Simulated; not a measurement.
# TaC (Fm-3m): from the cell to its phonons, part 2 of 2

Wanted: phonon frequencies of TaC (Fm-3m) and what follows from them.

DFT PBEsol, scalar-relativistic, plane waves, PAW.

So far. Step 3 (Relaxing to small forces for the phonons): The forces vanish by symmetry and the pressure is 0.000 GPa, within the tolerances set. The cell now holds 10.94 Å³/atom. The relaxed cell has a = 4.440 Å (conventional setting).

The database entry behind the starting cell differs from later determinations by our own check (0.1 to 0.3 % short, probably kX units), so it need not match the best structure at ambient conditions.

**4. Modes at Γ**

The zone centre comes first: it holds the modes that light can see, as far as symmetry allows. No field response is asked, since the mesh shows no gap.

The input, input.yaml:

```yaml
crystal:
  lattice:
    - [0.0, 2.219802223, 2.219802223]
    - [2.219802223, 0.0, 2.219802223]
    - [2.219802223, 2.219802223, 0.0]
  atoms:
    - { symbol: Ta, position: [0.0, 0.0, 0.0] }
    - { symbol: C, position: [0.5, 0.5, 0.5] }
kpoints:
  mp_grid: { grid: [16, 16, 16] }
hamiltonian:
  xc: pbesol
scf:
  occupations: { method: methfessel_paxton, width: 0.15 }
output:
  eigenvalues: true
phonons:
  method: dfpt
```

On the command line:

```console
dft run input.yaml --threads 4 --pin off --max-ram 7168MiB --backend cpu --events-out ev --progress --plain --runs-dir out
```

Numbers of over 12 decimals in the logs are rounded to 6 here.

What it wrote:

```text
[...]
Crystal: 2 atoms, lattice volume = 21.876 Å³
Basis set: ecut = 420 eV, 411 PW (Γ), exchange–correlation on 48×48×48 points (8 copies of the dense FFT grid, shifted against one another)
Bands: 13, of which v1, the nominal top of the filled ones, is band 9 counted from 1 (8 counted from 0)
Symmetry: 48 space group operations
k-points: 349 of 4096 (irreducible under 8 space group operations, time reversal used)
[...]
SCF iter   1: F=—  HF=-10054.552823 eV  |F-HF|=—  |Δ(HF+E_count)|=         —  Δρ=8.65e-3  dr2=1.95e-2  ethr=1.77e-3  ⟨swp⟩=5.2  Hψ=53530  notcnv=0  defer=205
automatic band count: the SCF goes on with 17 bands, as 13 were too few: they end inside the smearing window of the response
[...]
SCF iter   2: F=—  HF=-10054.550303 eV  |F-HF|=—  |Δ(HF+E_count)|=   2.52e-3  S|Δr|=    0.00e0  Δρ=6.05e-3  dr2=1.00e-2  ethr=1.14e-4  ⟨swp⟩=1.0  Hψ=8725  notcnv=0  defer=205
[...]
SCF iter   7: F=-10054.547846 eV  HF=-10054.547846 eV  |F-HF|=1.82e-12  |Δ(HF+E_count)|=  8.00e-11  S|Δr|=    0.00e0  Δρ=9.53e-8  dr2=9.19e-13  ethr=1.00e-12  ⟨swp⟩=8.3  Hψ=30434  notcnv=0
SCF 1 converged in 7 iterations: F = -10054.547846 eV  dr2 = 9.19e-13
[...]
DFPT response loops at Γ: preconditioner auto → Kerker (q_TF=auto, 2.616 Å⁻¹) (partly filled bands, converged f_vac=0.000); β = 1.00, the filter's whole step (`scf.mixing.beta` (0.50) is not read by the response loops under this deck's `scf.mixing.preconditioner`; to damp them name `kerker` or `kerker_dos`, under which they read `scf.mixing.beta`, and type it under 1.00, their step now; both keys bind the ground state too); Broyden in place of MSR1
SCF converged after 7 iterations
[...]
Free energy (F): -10054.547846 eV
[...]
Internal energy: -10054.549077 eV  (E = F + TS)
E sigma→0 (E₀):  -10054.548154 eV
Entropy (-TS):   0.001231 eV (0.616 meV/atom)
Fermi energy:    20.046333 eV
[...]
--- Band table (eV; the first three rows and the last of 349) ---
  k-point 0: bands = [... 5 lower, 18.7152, 18.7152, 18.7152, 19.6341, 19.6341, 19.6341, 20.7485, 20.7485, ... 4 higher]
  k-point 1: bands = [... 5 lower, 18.1247, 18.4758, 18.4758, 19.2384, 19.2384, 19.9875, 21.6052, 21.6052, ... 4 higher]
  k-point 2: bands = [... 5 lower, 17.0939, 17.6090, 17.6090, 19.3973, 19.3973, 20.4034, 22.9686, 22.9686, ... 4 higher]
  k-point 348: bands = [... 5 lower, 14.7583, 15.0638, 15.0638, 21.7275, 21.7275, 24.2756, 25.1317, 26.6266, ... 4 higher]
--- Phonons (Γ-DFPT): 2 representative perturbations + reference, on 349 of 4096 k-points (Σ response iterations 6) ---
  k mesh reduced under 8 symmetry operations, with k and −k counted as one. Each operation leaves every solved perturbation unchanged. A smaller set is not used because it would not reduce the number of displacements times k-points to solve
  ASR residual: 4.653e-5 → 0.000e0 eV/Å²; symmetrization residual: 2.649e-7 eV/Å²
  ASR residual per site (eV/Å²): 4.65e-5 1.39e-5
  Γ frequencies (cm⁻¹): 0.00 0.00 0.00 565.36 565.36 565.36
  non-analytic LO–TO correction: not included (Born effective charges unavailable; polar crystals: no LO–TO splitting at Γ)
```

Run time: 8.5 s. Hardware: 4 threads of Arm Neoverse V2, shared host; peak memory 0.58 GiB; 29 s of CPU time.

In the SCF lines HF is the Harris–Foulkes energy and dr2 the Hartree energy of the density residual, in eV; the loop may stop once dr2 is under the threshold and the program's other checks hold. Hψ counts applications of the Hamiltonian.

This step gave:

- sum-rule residual before enforcement: 4.65e-5 eV/Å²
- point group: m-3m
- highest optical mode at the zone centre (no LO-TO term): 565.4 cm⁻¹
- lowest optical zone-centre mode: 565.4 cm⁻¹

Patterns of degenerate modes are one choice out of their space. Modes at Γ, with each element's share of the kinetic energy:

```
mode  frequency (cm⁻¹)  symmetry  Ta %  C %
   1               0.0  acoustic    94    6
   2               0.0  acoustic    94    6
   3               0.0  acoustic    94    6
   4             565.4       T1u     6   94
   5             565.4       T1u     6   94
   6             565.4       T1u     6   94
```

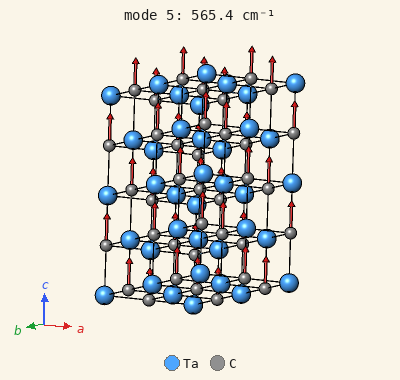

Displacement patterns of mode 5 at Γ; arrows are exaggerated. 1×2×2 conventional cells are drawn. Some periodic images of atoms are drawn too.

Before it was imposed, the acoustic sum rule was missed by 4.7e-5 eV/Å². Small misses are needed for a sound result but don't prove that mesh and cutoff are converged. The lowest optical mode is real, 565 cm⁻¹.

**5. Response at finite wavevector**

Stability and thermal properties need the whole zone. Linear response on a 4×4×4 q mesh gives force constants as far as a supercell of that size would.

input.yaml, as its differences from that of step 4:

```diff
@@ -18 +18,8 @@
   method: dfpt
+  qmesh: [4, 4, 4]
+  temperatures: { t_max: 1000, t_step: 50 }
+  qpath:
+    path:
+      - [[0.0, 0.0, 0.0], [0.5, 0.0, 0.5], [0.625, 0.25, 0.625]]
+      - [[0.375, 0.375, 0.75], [0.0, 0.0, 0.0], [0.5, 0.5, 0.5], [0.5, 0.25, 0.75], [0.5, 0.0, 0.5]]
+    npoints: 10
```

What it wrote:

```text
[...]
Crystal: 2 atoms, lattice volume = 21.876 Å³
Basis set: ecut = 420 eV, 411 PW (Γ), exchange–correlation on 48×48×48 points (8 copies of the dense FFT grid, shifted against one another)
Bands: 13, of which v1, the nominal top of the filled ones, is band 9 counted from 1 (8 counted from 0)
Symmetry: 48 space group operations
k-points: 145 of 4096
[...]
SCF iter   1: F=—  HF=-10054.552826 eV  |F-HF|=—  |Δ(HF+E_count)|=         —  Δρ=8.66e-3  dr2=1.95e-2  ethr=1.77e-3  ⟨swp⟩=5.2  Hψ=22197  notcnv=0  defer=86
[...]
SCF iter   7: F=-10054.547846 eV  HF=-10054.547846 eV  |F-HF|=0.00e0  |Δ(HF+E_count)|=  9.28e-11  S|Δr|=    0.00e0  Δρ=9.89e-8  dr2=9.52e-13  ethr=1.00e-12  ⟨swp⟩=8.2  Hψ=12670  notcnv=0
SCF 1 converged in 7 iterations: F = -10054.547846 eV  dr2 = 9.52e-13
[...]
phonons: the bands overlap, so this run is a metal and interpolates without the dipole-dipole term. If the crystal is really an insulator or semiconductor, its LO-TO splitting is missing
NSCF: frozen V_eff on 145 k-points
[...]
DFPT response loops at q = (0, 0, 0) (fractional): preconditioner auto → Kerker (q_TF=auto, 2.616 Å⁻¹) (partly filled bands, converged f_vac=0.000); β = 1.00, the filter's whole step (`scf.mixing.beta` (0.50) is not read by the response loops under this deck's `scf.mixing.preconditioner`; to damp them name `kerker` or `kerker_dos`, under which they read `scf.mixing.beta`, and type it under 1.00, their step now; both keys bind the ground state too); Broyden in place of MSR1
[...]
SCF converged after 7 iterations
[...]
Free energy (F): -10054.547846 eV
[...]
Internal energy: -10054.549077 eV  (E = F + TS)
E sigma→0 (E₀):  -10054.548154 eV
Entropy (-TS):   0.001231 eV (0.616 meV/atom)
Fermi energy:    20.046333 eV
[...]
--- Band table (eV; the first three rows and the last of 145) ---
  k-point 0: bands = [... 5 lower, 18.7152, 18.7152, 18.7152, 19.6341, 19.6341, 19.6341, 20.7485, 20.7485, ... 4 higher]
  k-point 1: bands = [... 5 lower, 18.1247, 18.4758, 18.4758, 19.2384, 19.2384, 19.9875, 21.6052, 21.6052, ... 4 higher]
  k-point 2: bands = [... 5 lower, 17.0939, 17.6090, 17.6090, 19.3973, 19.3973, 20.4034, 22.9686, 22.9686, ... 4 higher]
  k-point 144: bands = [... 5 lower, 14.7583, 15.0638, 15.0638, 21.7275, 21.7275, 24.2756, 25.1317, 26.6266, ... 4 higher]
--- Phonons (Γ-DFPT): 2 representative perturbations + reference (Σ response iterations 6) ---
  ASR residual: 3.948e-5 → 0.000e0 eV/Å²; symmetrization residual: 1.800e-7 eV/Å²
  ASR residual per site (eV/Å²): 3.95e-5 1.47e-5
  Γ frequencies (cm⁻¹): 0.00 0.00 0.00 565.36 565.36 565.36
--- Phonons (arbitrary-q DFPT): 8 irreducible q on the 4×4×4 mesh ---
  q = [0.0000, 0.0000, 0.0000] (star 1, of the zone-centre solve; hermiticity 2.72e-8, symmetrization 3.69e-13): -0.00 0.00 0.00 565.36 565.36 565.36
  q = [0.0000, 0.0000, 0.2500] (star 8, 2 solved perturbations on 2176 of 4096 k-point pairs; hermiticity 5.37e-8, symmetrization 1.29e-13): 108.74 108.74 168.28 602.55 602.55 650.55
[...]
q = [0.0000, 0.2500, 0.2500] (star 6, 4 solved perturbations in 3616 linear systems a pass and spin channel, the states on 1160 of 4096 k-point pairs; hermiticity 7.32e-9, symmetrization 9.55e-15): 117.78 117.78 154.40 578.83 578.83 668.87
[...]
sum rule: each row above includes the acoustic sum rule's correction from the zone centre's row sums; it moved no ω² by more than (0.58 cm⁻¹)²
  mesh force constants: q→R imaginary residual 3.55e-18; ASR residual 3.948e-5 → 0.000e0 eV/Å²; symmetrization residual 1.776e-14 eV/Å²
  interpolated dispersion: 62 rows × 6 modes
  density of states and harmonic sums: on the 24×24×24 q-mesh, interpolated from the force constants of a 4×4×4 supercell (no non-analytic term)
  largest difference from the sums on the solved wave vectors: F 1.00e-2 eV, S 1.41e-5 and C_V 4.02e-6 eV/K
  zero-point energy: 0.142533 eV/cell   skipped modes (ω ≤ 0): 3   left out of the sums: 3.62e-5 of the cell's modes: C_V's classical limit lies that fraction below 3 k_B per atom; for a crystal, a wire or a layer, F and S can be off by more, and a phonons.interpolated_qmesh denser along its periods is the remedy for the sampling
```

Run time: 3.6 min. Hardware: 4 threads; peak memory 3.1 GiB; 14 min of CPU time.

Numbers from this step:

```yaml
sum_rule_residual_before_enforcement: 3.95e-5 eV/Å²
lowest_frequency_on_the_path: 0 cm⁻¹
highest_frequency_on_the_path_or_at_a_solved_wavevector: 697 cm⁻¹
mean_frequency: 383.2 cm⁻¹
debye_temperature_second_moment: 843 K
logarithmic_mean_frequency: 294.2 cm⁻¹
lowest_mode_on_the_q_mesh_acoustic_modes_at_gamma_apart: 98.57 cm⁻¹
zero_point_energy_per_atom: 71.27 meV
heat_capacity_at_300_k: 18.19 J/(mol atoms K)
vibrational_entropy_at_300_k: 20.42 J/(mol atoms K)
edges_of_the_widest_gap_between_branches_on_path_and_mesh: 177.3, 565.4 cm⁻¹
```

Frequencies (cm⁻¹) solved at each irreducible wavevector; negative means imaginary. Frequencies by wavevector, by row:

```csv
q in reciprocal lattice units,star,mode 1,mode 2,mode 3,mode 4,mode 5,mode 6
0 0 0,1,0,0,0,565.4,565.4,565.4
0 0 0.25,8,108.7,108.7,168.3,602.5,602.5,650.5
0 0 -0.5,4,98.6,98.6,152.2,637.6,637.6,697
0 0.25 0.25,6,117.8,117.8,154.4,578.8,578.8,668.9
0 0.25 -0.5,24,138.2,145.7,172.8,621.1,623.8,644.1
0 0.25 -0.25,12,105.9,148.2,150.3,582.4,633,676.4
0 -0.5 -0.5,3,153.5,153.5,177.3,601.3,601.3,637.2
0.25 -0.5 -0.25,6,139.9,167,167,605.9,605.9,640.9
```

Interpolated from a 4×4×4 q mesh. Phonon branches along the path, in cm⁻¹:

```
    point  branch 1  branch 2  branch 3  branch 4  branch 5  branch 6
        Γ         0         0         0       565       565       565
        X       154       154       177       601       601       637
        U       141       168       168       604       624       636
jump to K       141       168       168       604       624       636
        Γ         0         0         0       565       565       565
        L        99        99       152       638       638       697
        W       140       167       167       606       606       641
        X       154       154       177       601       601       637
```

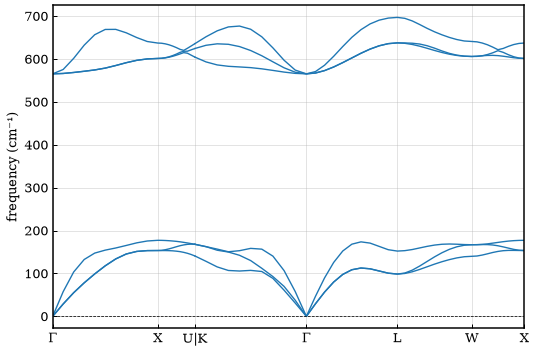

Phonon branches along the path.

The phonon density of states has structure finer than the step of the table below, so its rows give means over 25 cm⁻¹, whole bins alone (the curve runs from 5 to 695 cm⁻¹). Peaks (cm⁻¹: height): 165.0: 0.0758, 605.0: 0.0420.

Tetrahedra on a 24×24×24 mesh, mean over bins of 10 cm-1. Interpolated from a 4×4×4 q mesh. Phonon density of states against wavenumber; means over each step:

```
wavenumber (cm⁻¹)  phonon density of states (1/cm⁻¹/cell)
               25                                  1.4e-4
               50                                  6.7e-4
               75                                 0.00198
              100                                  0.0150
              125                                  0.0318
              150                                  0.0422
              175                                  0.0282
              200                                       0
              225                                       0
              250                                       0
              275                                       0
              300                                       0
              325                                       0
              350                                       0
              375                                       0
              400                                       0
              425                                       0
              450                                       0
              475                                       0
              500                                       0
              525                                       0
              550                                  1.7e-4
              575                                  0.0103
              600                                  0.0331
              625                                  0.0391
              650                                  0.0207
              675                                  0.0153
```

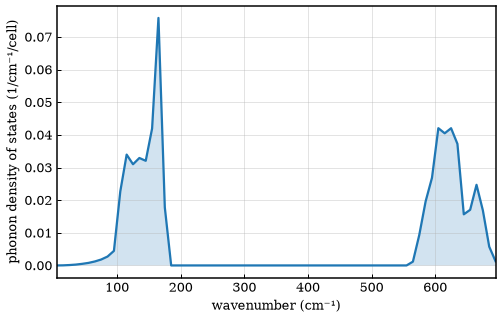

Phonon density of states against wavenumber.

The partial phonon density of states has structure finer than the step of the table below, so its rows give means over 50 cm⁻¹, whole bins alone (the curve runs from -10 to 728 cm⁻¹). Peaks (cm⁻¹: height): C 625.5: 0.0422, 667.2: 0.0227; Ta 166.3: 0.0619.

Phonopy on the run's constants, 21x21x21 mesh, Gaussian sigma 5.3 cm-1. Interpolated from a 4×4×4 q mesh. The partial phonon density of states by wavenumber; means over each step; values in 1/cm⁻¹/cell:

```csv
wavenumber (cm⁻¹),C,Ta
50,4.0e-5,7.2e-4
100,2.1e-4,0.0158
150,3.9e-4,0.0407
200,1.9e-5,0.00208
250,0,0
300,0,0
350,0,0
400,0,0
450,0,0
500,0,0
550,0.00124,6.8e-5
600,0.0301,5.2e-4
650,0.0247,7.9e-5
700,0.00332,2.6e-6
```

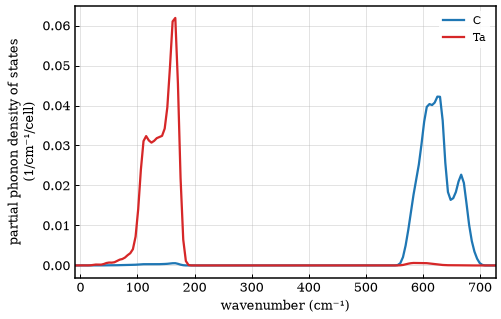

Partial phonon density of states against wavenumber.

Second derivatives of the energy by pair, one row for each kind of neighbour of each atom listed. Each entry sums the pair over the periodic images of the supercell that the q mesh stands for, and in a polar crystal it holds the long-range dipole part too. Force constants by pair, by row:

```csv
atom,neighbour,distance (Å),third of the trace (eV/Å²),along the pair's line (eV/Å²)
Ta1,itself,0,16.19,–
Ta1,C,2.22,-1.834,-4.197
Ta1,Ta,3.139,-0.2287,-1.405
Ta1,C,3.845,-0.1454,-0.2804
Ta1,Ta,4.44,0.846,1.966
Ta1,C,4.964,-0.0869,-0.1854
Ta1,Ta,5.437,-0.0876,-0.1872
Ta1,Ta,6.279,-0.2239,-0.5648
Ta1,C,6.659,-0.0165,-0.0682
C2,itself,0,17.14,–
C2,Ta,2.22,-1.834,-4.197
C2,C,3.139,-0.1195,-0.474
C2,Ta,3.845,-0.1454,-0.2804
C2,C,4.44,-0.2903,-0.967
C2,Ta,4.964,-0.0869,-0.1854
C2,C,5.437,-0.0278,-0.0859
C2,C,6.279,0.0507,0.013
C2,Ta,6.659,-0.0165,-0.0682
```

Harmonic thermodynamic functions per atom, from the density of states. Interpolated from a 4×4×4 q mesh. Thermodynamic functions, by row:

```csv
T (K),F_vib (meV/atom),S (J/mol-atom/K),C_V (J/mol-atom/K)
0,71.27,0,0
50,71.11,1.332,3.847
100,69.27,5.861,9.048
200,58.9,13.83,14.32
300,41.06,20.42,18.19
400,16.92,26,20.52
500,-12.55,30.74,21.88
600,-46.57,34.81,22.72
700,-84.53,38.36,23.27
800,-125.9,41.49,23.64
900,-170.4,44.29,23.9
1000,-217.7,46.82,24.09
```

Harmonic mean-square displacement, third of the trace. Interpolated from a 4×4×4 q mesh. Mean square displacements, by row:

```
T (K)  Ta1 U_eq (Å²)  C2 U_eq (Å²)
    0        6.80e-4       0.00235
  100        9.50e-4       0.00244
  300         0.0023       0.00301
  600         0.0045       0.00459
```

Symmetry leaves 8 wavevectors to solve. The lowest mode among them, the acoustic zeros apart, lies at q = (0, 0, -0.5) and is real, 98.6 cm⁻¹.

**6. Results**

```
space group after relaxation (within 0.01 Å)            : Fm-3m
volume per atom                                         : 10.9 Å³
electronic character                                    : no gap on this mesh
highest optical mode at the zone centre (no LO-TO term) : 565 cm⁻¹
lowest optical zone-centre mode                         : 565 cm⁻¹
lowest mode on the q mesh (acoustic modes at Γ apart)   : 98.6 cm⁻¹
highest frequency on the path or at a solved wavevector : 697 cm⁻¹
zero-point energy per atom                              : 71.3 meV
heat capacity at 300 K                                  : 18.2 J/(mol atoms K)
vibrational entropy at 300 K                            : 20.4 J/(mol atoms K)
Debye temperature (second moment)                       : 843 K
imaginary modes on the 4×4×4 q mesh                     : none
```

In words: The structure is a minimum as far as tested: no mode is imaginary at the 8 irreducible wavevectors of the 4×4×4 mesh, and the softest away from the acoustic zeros lies at 99 cm⁻¹. The optical modes at Γ form one degenerate level at 565 cm⁻¹. The highest mode in this list at Γ, 565.4 cm⁻¹, is mostly motion of C (94 % of the kinetic energy). On the path and the mesh, the widest gap between branches runs from 177 to 565 cm⁻¹. With no gap, or one that is small against the smearing, the frequencies hang on the k mesh and the smearing, most of all near Kohn anomalies. The phonon runs are without spin polarisation, although the cell has an odd electron count. Spin-orbit coupling is left out, which can matter for the heavy elements here. These are harmonic frequencies at zero temperature: anharmonic shifts, linewidths and thermal expansion are left out.

[Logs are printed without paths, hosts, clocks, repeated set-up lines and the standing remarks that a program may print on its own settings, such as how far it seeks lower states.]

[Hosts, paths, dates, database ids (printed as entryN), source tags and the programs' standing remarks are cut or masked in the printed files.]
